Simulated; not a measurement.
## C₅H₁₄FSi: geometry relaxation (part 1 of 2)

- system: C₅H₁₄FSi, multiplicity 2
- method: UKS PBE0-D4/def2-TZVP

The geometry is a transition state displaced along its imaginary mode. The reaction was set up to form H1–C7 and to break H1–C2 (atoms counted from 1 in the order of the input); sticks are drawn by distance alone. Figures and captions count atoms from 1; the log counts them from 0 in places.

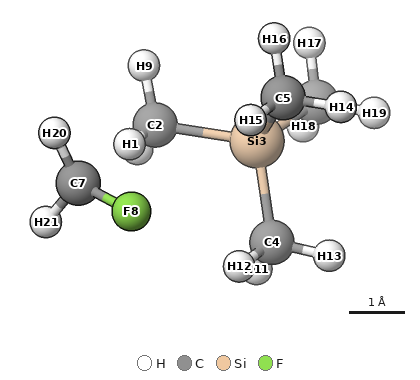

*The structure as given in the input (ball-and-stick view, seen at a tilt; atoms are numbered from 1 in the order of the input).*

Bond lengths as drawn: C–F 1.32 Å, C–H 0.89 to 1.11 Å and C–Si 1.88 to 1.90 Å.

The input:
```yaml
crystal:
  periodic: [false, false, false]
  atoms:
    - {symbol: H, position_ang: [-0.997507, 1.206043, 0.694674]}
    - {symbol: C, position_ang: [-1.328104, 0.409677, 0.465062]}
    - {symbol: Si, position_ang: [0.027950, -0.699643, -0.274432]}
    - {symbol: C, position_ang: [1.369255, -0.894425, 1.026861]}
    - {symbol: C, position_ang: [0.729244, 0.192751, -1.771882]}
    - {symbol: C, position_ang: [-0.566150, -2.402942, -0.800704]}
    - {symbol: C, position_ang: [-0.312272, 2.818189, 1.151031]}
    - {symbol: F, position_ang: [0.953275, 2.656141, 0.819383]}
    - {symbol: H, position_ang: [-2.160314, 0.529996, -0.261661]}
    - {symbol: H, position_ang: [-1.786556, -0.086821, 1.348478]}
    - {symbol: H, position_ang: [0.981394, -1.400143, 1.916131]}
    - {symbol: H, position_ang: [1.753528, 0.081186, 1.336298]}
    - {symbol: H, position_ang: [2.211591, -1.482492, 0.652209]}
    - {symbol: H, position_ang: [1.553016, -0.365996, -2.224643]}
    - {symbol: H, position_ang: [1.107977, 1.179609, -1.492693]}
    - {symbol: H, position_ang: [-0.038033, 0.332042, -2.539251]}
    - {symbol: H, position_ang: [-1.345599, -2.333327, -1.564415]}
    - {symbol: H, position_ang: [-0.976868, -2.959723, 0.045980]}
    - {symbol: H, position_ang: [0.254436, -2.995592, -1.219156]}
    - {symbol: H, position_ang: [-0.901859, 3.433752, 0.476568]}
    - {symbol: H, position_ang: [-0.528603, 2.781720, 2.216463]}
basis:
  gaussian: {orbitals: def2-TZVP}
magnetization: {spin_polarized: true, initial_magnetization: 1}
hamiltonian: {xc: pbe0, dispersion: d4}
relax: {f_tol: 0.005, max_steps: 200}
```

Launched with:
```bash
dft run in.yaml --threads 4 --pin off --events-out ev --progress --plain --max-ram 46080MiB --backend cuda --devices 0, --max-vram 37GiB
```

What the program printed:
```
Functional definition: PBE0
  name "PBE0"
  cite "Adamo & Barone, J. Chem. Phys. 110, 6158 (1999) doi:10.1063/1.478522"
  cite "Perdew, Burke & Ernzerhof, Phys. Rev. Lett. 77, 3865 (1996) doi:10.1103/PhysRevLett.77.3865"
  parent pbe
  parameter a = 0.25
  parameter kappa = 0.804
  parameter beta = 0.06672455060314922
  exchange = (1 - a)*pbe_x(kappa = kappa, mu = beta*pi^2/3) + a*exact_x
  correlation = pbe_c(beta = beta)
1940 factors; their error is unknown
mean field evaluation 1: about -15977.6884 eV, gradient 6.6e1 eV
mean field evaluation 2: about -15974.2519 eV, gradient 6.6e1 eV
mean field evaluation 4: about -15996.6066 eV, gradient 2.6e0 eV
mean field evaluation 8: about -15996.6379 eV, gradient 8.1e-2 eV
mean field evaluation 16: about -15996.6632 eV, gradient 2.8e-4 eV
mean field -15996.66320463 eV, -587.8665298423 hartree, gradient 7.5e-6 eV, S^2 0.754330; 0 other end points of the search recorded, 0 dependent functions left out
the calculation of the forces begins
reference -15996.66324658 eV, -587.8665313840 hartree; 34, 33 occupied and 273, 274 virtual orbitals, 1940 factors
relax step   1: F+E_penalty+E_count = -15997.06147100 eV  Δ(F+E_penalty+E_count) = +0.000e0 eV  max|allowed force component| = 1.229e1 eV/Å  Δτ_max = 0.0000 Å  (33 SCF iters, accepted)
these checks for a lower state are left out or cut short: starts, cluster_reference, orbital_swaps, neighbouring_geometries, increment
1940 factors; their error is unknown
mean field -15997.89700243 eV, -587.9118710754 hartree, gradient 3.3e-5 eV, S^2 0.754889; 0 other end points of the search recorded, 0 dependent functions left out
[... from here on the field's lines of each further geometry are left out, up to the last ...]
relax step   2: F+E_penalty+E_count = -15998.28631190 eV  Δ(F+E_penalty+E_count) = -1.225e0 eV  max|allowed force component| = 2.304e0 eV/Å  Δτ_max = 0.1946 Å  (34 SCF iters, accepted)
relax step   3: F+E_penalty+E_count = -15998.44003794 eV  Δ(F+E_penalty+E_count) = -1.537e-1 eV  max|allowed force component| = 6.639e-1 eV/Å  Δτ_max = 0.1950 Å  (34 SCF iters, accepted)
relax step   4: F+E_penalty+E_count = -15998.48361036 eV  Δ(F+E_penalty+E_count) = -4.357e-2 eV  max|allowed force component| = 7.896e-2 eV/Å  Δτ_max = 0.1938 Å  (35 SCF iters, accepted)
relax step   5: F+E_penalty+E_count = -15998.49420369 eV  Δ(F+E_penalty+E_count) = -1.059e-2 eV  max|allowed force component| = 5.409e-2 eV/Å  Δτ_max = 0.1459 Å  (34 SCF iters, accepted)
relax step   6: F+E_penalty+E_count = -15998.46279946 eV  Δ(F+E_penalty+E_count) = +3.140e-2 eV  max|allowed force component| = 1.497e0 eV/Å  Δτ_max = 0.0689 Å  (34 SCF iters, rejected (line search))
relax step   7: F+E_penalty+E_count = -15998.49607506 eV  Δ(F+E_penalty+E_count) = -1.871e-3 eV  max|allowed force component| = 3.964e-2 eV/Å  Δτ_max = 0.0338 Å  (34 SCF iters, accepted)
relax step   8: F+E_penalty+E_count = -15998.49909486 eV  Δ(F+E_penalty+E_count) = -3.020e-3 eV  max|allowed force component| = 1.316e-1 eV/Å  Δτ_max = 0.0972 Å  (33 SCF iters, accepted)
relax step   9: F+E_penalty+E_count = -15998.50022931 eV  Δ(F+E_penalty+E_count) = -1.134e-3 eV  max|allowed force component| = 1.165e-1 eV/Å  Δτ_max = 0.0700 Å  (34 SCF iters, accepted)
relax step  10: F+E_penalty+E_count = -15998.50091891 eV  Δ(F+E_penalty+E_count) = -6.896e-4 eV  max|allowed force component| = 2.492e-2 eV/Å  Δτ_max = 0.0244 Å  (36 SCF iters, accepted)
relax step  11: F+E_penalty+E_count = -15998.50115009 eV  Δ(F+E_penalty+E_count) = -2.312e-4 eV  max|allowed force component| = 1.145e-2 eV/Å  Δτ_max = 0.0262 Å  (34 SCF iters, accepted)
relax step  12: F+E_penalty+E_count = -15998.50122978 eV  Δ(F+E_penalty+E_count) = -7.970e-5 eV  max|allowed force component| = 7.759e-3 eV/Å  Δτ_max = 0.0210 Å  (36 SCF iters, accepted)
relax step  13: F+E_penalty+E_count = -15998.50128149 eV  Δ(F+E_penalty+E_count) = -5.170e-5 eV  max|allowed force component| = 9.715e-3 eV/Å  Δτ_max = 0.0240 Å  (34 SCF iters, accepted)
relax step  14: F+E_penalty+E_count = -15998.50130120 eV  Δ(F+E_penalty+E_count) = -1.971e-5 eV  max|allowed force component| = 9.962e-3 eV/Å  Δτ_max = 0.0122 Å  (35 SCF iters, accepted)
relax step  15: F+E_penalty+E_count = -15998.50130690 eV  Δ(F+E_penalty+E_count) = -5.706e-6 eV  max|allowed force component| = 5.345e-3 eV/Å  Δτ_max = 0.0058 Å  (29 SCF iters, accepted)
the calculation of the forces begins
reference -15998.13280782 eV, -587.9205367634 hartree; 34, 33 occupied and 273, 274 virtual orbitals, 1940 factors
relax step  16: F+E_penalty+E_count = -15998.50130777 eV  Δ(F+E_penalty+E_count) = -8.688e-7 eV  max|allowed force component| = 7.944e-4 eV/Å  Δτ_max = 0.0017 Å  (27 SCF iters, accepted)
1940 factors; their error is unknown
mean field evaluation 128: about -15997.9853 eV, gradient 4.6e0 eV
```

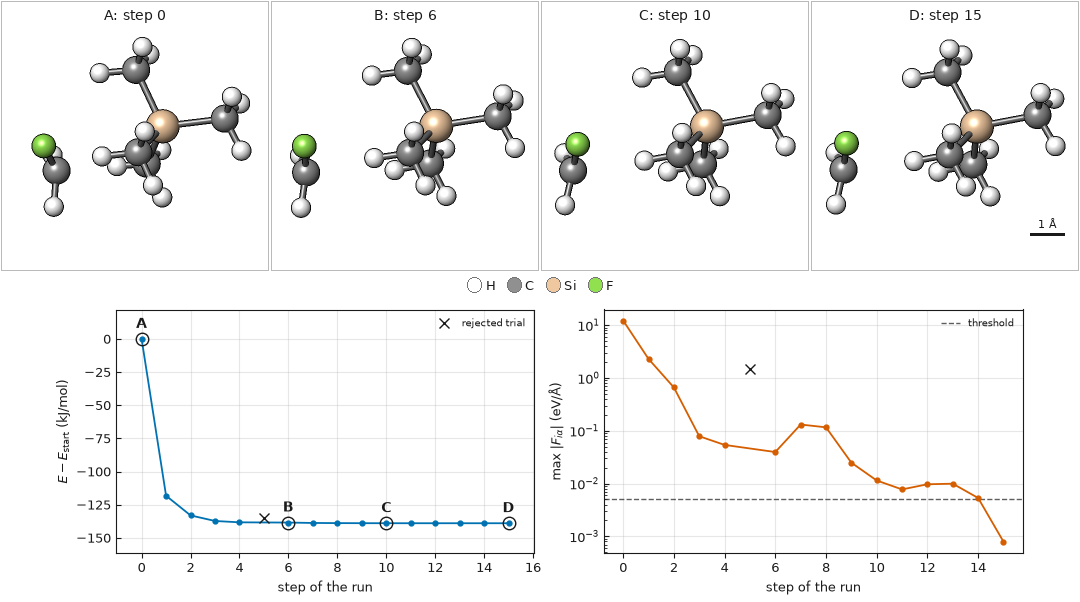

*Frames of the relaxation (ball-and-stick view, seen at a tilt) above the curves, on which the letters mark them (the first geometry is step 0 here and step 1 in the log).*

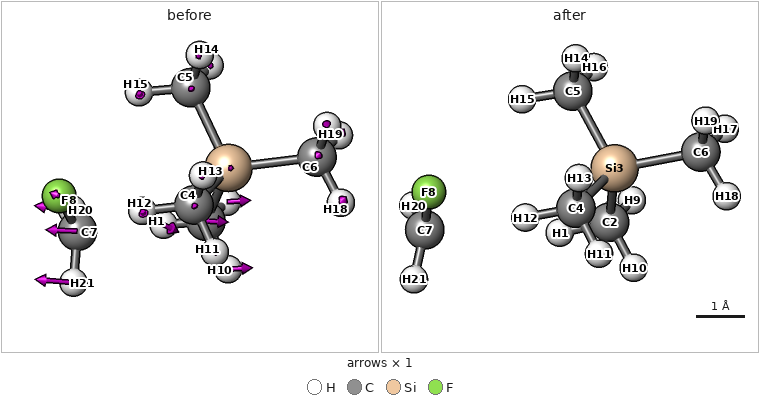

*Before (left) and after (right) the relaxation, at one scale (ball-and-stick view, seen at a tilt). The pink arrows give the displacements, at true length.*

The largest move after the best rigid fit is that of H21, 0.84 Å. Largest moves by element: H 0.84 Å, C 0.69 Å, F 0.25 Å, Si 0.13 Å. Among the contacts that change: H1–C2 0.892 → 1.094 Å, C2–Si3 1.902 → 1.876 Å, C2–H10 1.112 → 1.094 Å, C7–F8 1.318 → 1.332 Å. Among the angles that change: C2–Si3–C6 114.3° → 109.3°, H20–C7–H21 121.3° → 124.9°, H9–C2–H10 105.0° → 107.7°. Over 15 geometry steps the energy falls by 138.9 kJ/mol. Largest force component: 12 eV/Å at the start, 0.00079 eV/Å at the end. The line search rejected the trial step at point 5 (counted from 0) and went back. (Atoms are counted from 1 in the order of the input.)

```
mean field -15998.13276527 eV, -587.9205351998 hartree, gradient 1.9e-5 eV, S^2 0.754393; 1 other end points of the search recorded, 0 dependent functions left out
the calculation of the forces begins
reference -15998.13280782 eV, -587.9205367634 hartree; 34, 33 occupied and 273, 274 virtual orbitals, 1940 factors
Total energy: -15998.50135032 eV, -587.9340804505 hartree
Atom 0 at    -1.401850     1.017114     0.719119 Å, force    -0.000167    -0.000013     0.000052 eV/Å
Atom 1 at    -1.602772    -0.000159     0.370632 Å, force     0.000317     0.000256     0.000001 eV/Å
Atom 2 at    -0.043385    -0.801364    -0.297485 Å, force    -0.000568    -0.000033     0.000115 eV/Å
Atom 3 at     1.251828    -0.878584     1.056378 Å, force     0.000173    -0.000060    -0.000107 eV/Å
Atom 4 at     0.611847     0.205268    -1.737620 Å, force     0.000180    -0.000091    -0.000027 eV/Å
Atom 5 at    -0.441946    -2.540409    -0.880960 Å, force     0.000108    -0.000041    -0.000026 eV/Å
Atom 6 at     0.053184     3.377460     1.283808 Å, force     0.000480    -0.000010    -0.000058 eV/Å
Atom 7 at     1.157226     2.794284     0.820664 Å, force    -0.000794     0.000400     0.000290 eV/Å
Atom 8 at    -2.378361     0.056392    -0.398264 Å, force    -0.000059    -0.000040    -0.000064 eV/Å
Atom 9 at    -2.009095    -0.568157     1.212187 Å, force    -0.000046    -0.000090     0.000025 eV/Å
Atom 10 at     0.891873    -1.450278     1.916286 Å, force    -0.000072     0.000060    -0.000009 eV/Å
Atom 11 at     1.513173     0.124607     1.402698 Å, force    -0.000007     0.000037    -0.000041 eV/Å
Atom 12 at     2.167615    -1.357233     0.698546 Å, force     0.000023    -0.000034     0.000068 eV/Å
Atom 13 at     1.512336    -0.250128    -2.158988 Å, force     0.000002     0.000018    -0.000071 eV/Å
Atom 14 at     0.868479     1.218884    -1.419273 Å, force     0.000010     0.000002     0.000039 eV/Å
Atom 15 at    -0.129219     0.279442    -2.538346 Å, force    -0.000052     0.000009     0.000057 eV/Å
Atom 16 at    -1.196605    -2.528627    -1.672272 Å, force     0.000049     0.000056     0.000024 eV/Å
Atom 17 at    -0.828198    -3.153356    -0.061857 Å, force     0.000046     0.000069    -0.000002 eV/Å
Atom 18 at     0.447896    -3.037317    -1.277267 Å, force     0.000046    -0.000104    -0.000050 eV/Å
Atom 19 at    -0.420934     4.069052     0.600550 Å, force     0.000191    -0.000258     0.000026 eV/Å
Atom 20 at    -0.023290     3.423114     2.361765 Å, force     0.000141    -0.000134    -0.000241 eV/Å
Dipole moment:    -0.151897     0.233351     0.121415 e Å
```

Trajectory as extended XYZ (Å, eV, eV/Å), 16 frames, from step=1 to step=16:
```
21
Properties=species:S:1:pos:R:3:forces:R:3 step=1 energy=-15997.06147
H    -0.9975    1.2060    0.6947    4.2497  10.3961   3.0066
C    -1.3281    0.4097    0.4651   -5.3377 -12.2943  -3.4558
Si    0.0279   -0.6996   -0.2744    0.0583   0.3135   0.1056
C     1.3693   -0.8944    1.0269   -0.0138  -0.0265  -0.0171
C     0.7292    0.1928   -1.7719   -0.0070  -0.0340  -0.0016
C    -0.5662   -2.4029   -0.8007   -0.1427   0.0706   0.0598
C    -0.3123    2.8182    1.1510   -0.5240   1.3788   0.6627
F     0.9533    2.6561    0.8194    0.7047  -0.0931  -0.1897
H    -2.1603    0.5300   -0.2617    0.4473   0.0378   0.2838
H    -1.7866   -0.0868    1.3485    0.3093   0.2803  -0.3601
H     0.9814   -1.4001    1.9161    0.0070   0.0036  -0.0040
H     1.7535    0.0812    1.3363   -0.0061  -0.0088  -0.0069
H     2.2116   -1.4825    0.6522   -0.0047  -0.0021  -0.0062
H     1.5530   -0.3660   -2.2246   -0.0029  -0.0054   0.0046
H     1.1080    1.1796   -1.4927   -0.0040  -0.0122   0.0009
H    -0.0380    0.3320   -2.5393    0.0083   0.0013   0.0019
H    -1.3456   -2.3333   -1.5644   -0.0103  -0.0115   0.0035
H    -0.9769   -2.9597    0.0460   -0.0128  -0.0084  -0.0051
H     0.2544   -2.9956   -1.2192   -0.0074   0.0975   0.0398
H    -0.9019    3.4338    0.4766    0.1544  -0.0612   0.0028
H    -0.5286    2.7817    2.2165    0.1343  -0.0219  -0.1256
21
Properties=species:S:1:pos:R:3:forces:R:3 step=2 energy=-15998.28631
H    -1.0197    1.2217    0.7062    0.4680   1.6840   0.5346
C    -1.3854    0.2865    0.4315   -0.7609  -2.3044  -0.6948
Si    0.0388   -0.7244   -0.2865   -0.2121   0.1512   0.1075
C     1.3722   -0.9040    1.0237   -0.0308  -0.0002  -0.0190
C     0.7317    0.1839   -1.7771   -0.0214  -0.0164   0.0243
C    -0.5763   -2.4168   -0.8037    0.0941  -0.0324  -0.0343
C    -0.2609    2.9972    1.2076   -0.1319   0.4548   0.2079
F     0.9889    2.7223    0.8366   -0.0415   0.0581   0.0291
H    -2.1958    0.4173   -0.2983    0.1508   0.0150   0.0667
H    -1.8216   -0.2008    1.3144    0.1159   0.0751  -0.1031
H     0.9841   -1.4080    1.9137    0.0022  -0.0045  -0.0126
H     1.7479    0.0757    1.3311   -0.0030  -0.0063  -0.0126
H     2.2199   -1.4869    0.6539    0.0046  -0.0034  -0.0040
H     1.5593   -0.3670   -2.2318    0.0047  -0.0048  -0.0008
H     1.1042    1.1712   -1.4907    0.0013  -0.0135   0.0054
H    -0.0357    0.3250   -2.5437    0.0062  -0.0109   0.0043
H    -1.3542   -2.3455   -1.5684    0.0015   0.0066   0.0075
H    -0.9850   -2.9728    0.0442   -0.0007   0.0100  -0.0008
H     0.2501   -3.0003   -1.2199   -0.0355  -0.0563  -0.0136
H    -0.8711    3.5440    0.4946    0.2232  -0.0522   0.0930
H    -0.4918    2.8815    2.2627    0.1653   0.0506  -0.1847
21
Properties=species:S:1:pos:R:3:forces:R:3 step=3 energy=-15998.44004
H    -1.1058    1.1901    0.7143    0.0784   0.4509   0.1544
C    -1.4284    0.2072    0.4114   -0.1151  -0.6639  -0.2238
Si    0.0245   -0.7555   -0.2950   -0.0238   0.0774   0.0346
C     1.3582   -0.9184    1.0153   -0.0270   0.0085   0.0052
C     0.7198    0.1658   -1.7751   -0.0257   0.0060   0.0123
C    -0.5546   -2.4575   -0.8242    0.0397  -0.0182  -0.0162
C    -0.2115    3.1573    1.2573    0.0629   0.1110   0.0300
F     1.0191    2.8204    0.8668   -0.1407   0.0622   0.0531
H    -2.2266    0.3235   -0.3279    0.0154  -0.0064   0.0061
H    -1.8525   -0.2961    1.2855    0.0109   0.0012  -0.0172
H     0.9771   -1.4283    1.9045    0.0077  -0.0036   0.0005
H     1.7214    0.0662    1.3222   -0.0055  -0.0033  -0.0012
H     2.2142   -1.4891    0.6449   -0.0068  -0.0021  -0.0074
H     1.5567   -0.3753   -2.2250   -0.0036  -0.0077   0.0061
H     1.0819    1.1545   -1.4803   -0.0053  -0.0042   0.0011
H    -0.0421    0.3033   -2.5475    0.0064  -0.0012  -0.0053
H    -1.3335   -2.3862   -1.5878   -0.0132  -0.0127  -0.0078
H    -0.9648   -3.0128    0.0232   -0.0111  -0.0166   0.0023
H     0.2701   -3.0430   -1.2408   -0.0173  -0.0029   0.0031
H    -0.8018    3.7176    0.5448    0.0933   0.0011   0.0172
H    -0.4216    3.0562    2.3136    0.0803   0.0246  -0.0468
21
Properties=species:S:1:pos:R:3:forces:R:3 step=4 energy=-15998.48361
H    -1.2044    1.1367    0.7178    0.0153   0.0333   0.0098
C    -1.4729    0.1294    0.3921   -0.0102  -0.0689  -0.0233
Si    0.0134   -0.7820   -0.3026   -0.0235   0.0274   0.0160
C     1.3394   -0.9256    1.0168   -0.0049   0.0090  -0.0020
C     0.7007    0.1588   -1.7732   -0.0029   0.0048   0.0092
C    -0.5343   -2.4932   -0.8425    0.0279  -0.0092  -0.0102
C    -0.1485    3.2866    1.2919    0.0539  -0.0104  -0.0145
F     1.0641    2.9074    0.8888   -0.0790   0.0291   0.0279
H    -2.2636    0.2224   -0.3575   -0.0075  -0.0131  -0.0070
H    -1.8908   -0.3981    1.2540   -0.0058  -0.0152  -0.0022
H     0.9659   -1.4486    1.9018    0.0002   0.0010  -0.0079
H     1.6825    0.0643    1.3305   -0.0062  -0.0082  -0.0019
H     2.2076   -1.4775    0.6456   -0.0056   0.0044   0.0018
H     1.5517   -0.3670   -2.2153   -0.0050   0.0035   0.0038
H     1.0427    1.1529   -1.4716   -0.0063  -0.0083  -0.0015
H    -0.0548    0.2851   -2.5539    0.0032  -0.0042   0.0059
H    -1.3115   -2.4310   -1.6090   -0.0024  -0.0050  -0.0067
H    -0.9433   -3.0568    0.0004   -0.0004  -0.0084   0.0023
H     0.2981   -3.0687   -1.2568   -0.0037   0.0002   0.0010
H    -0.7114    3.8828    0.5880    0.0310   0.0191   0.0002
H    -0.3307    3.2222    2.3551    0.0318   0.0191  -0.0007
21
Properties=species:S:1:pos:R:3:forces:R:3 step=5 energy=-15998.49420
H    -1.2669    1.0946    0.7175    0.0156  -0.0225  -0.0120
C    -1.5084    0.0814    0.3820   -0.0324   0.0021   0.0096
Si   -0.0014   -0.7987   -0.3055    0.0026  -0.0006  -0.0010
C     1.3198   -0.9254    1.0198    0.0035   0.0084   0.0073
C     0.6813    0.1581   -1.7672    0.0016   0.0115  -0.0006
C    -0.5132   -2.5188   -0.8572    0.0098   0.0011  -0.0019
C    -0.1015    3.3572    1.3077    0.0076   0.0104   0.0052
F     1.0879    2.9259    0.8893   -0.0541   0.0135   0.0168
H    -2.2950    0.1599   -0.3744    0.0052  -0.0050   0.0039
H    -1.9235   -0.4620    1.2361    0.0029   0.0000  -0.0091
H     0.9520   -1.4620    1.8989    0.0025   0.0029  -0.0057
H     1.6422    0.0690    1.3420   -0.0076  -0.0145  -0.0032
H     2.2005   -1.4579    0.6488   -0.0132   0.0087   0.0049
H     1.5466   -0.3510   -2.2019   -0.0126   0.0079   0.0074
H     1.0018    1.1580   -1.4604   -0.0079  -0.0143  -0.0045
H    -0.0689    0.2713   -2.5549    0.0047  -0.0012   0.0046
H    -1.2863   -2.4682   -1.6290    0.0045  -0.0029  -0.0009
H    -0.9182   -3.0940   -0.0197    0.0040  -0.0022  -0.0028
H     0.3319   -3.0782   -1.2680   -0.0010   0.0087   0.0037
H    -0.6312    3.9999    0.6165    0.0371  -0.0155   0.0158
H    -0.2498    3.3411    2.3798    0.0272   0.0033  -0.0375
```

Cost: a run of the PBE0-D4/def2-TZVP calculation behind this (21 atoms in its input) took 61 s of wall time on one NVIDIA H100 GPU, with 4 threads of AMD EPYC 7R13. The host and GPU were shared, so the time is rough. The program was a development build.
